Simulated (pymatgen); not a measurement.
# Which form of Cs₃Cr₂I₉?

Cs₃Cr₂I₉ is shown here in two structures: trigonal R3̄c with a = 14.070 Å and c = 20.820 Å, and hexagonal P6₃/mmc with a = 8.044 Å and c = 20.150 Å. Both are simulations from the crystal structure: Cu Kα radiation (1.5418 Å), from 0° to 35°, kinematic theory, B factors of 0.4 to 0.7 Å². Lines under 2 % of the strongest are left out.

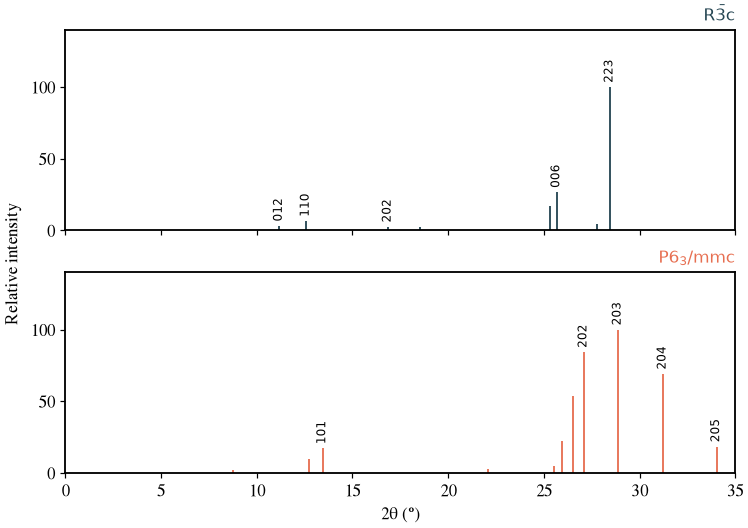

A line at 27.09° (84 %) points to P6₃/mmc: R3̄c has none within 0.6° of it. The R3̄c form takes 42.5 Å³ an atom, the P6₃/mmc form 40.3 Å³. The simulation doesn't tell which of the two is stable.

Measured cost of the runs behind these results (pymatgen, X-ray powder pattern, Cs3Cr2I9): 2 runs, 1.2 to 1.3 s each, on 1 thread of Arm Neoverse V2, shared host.
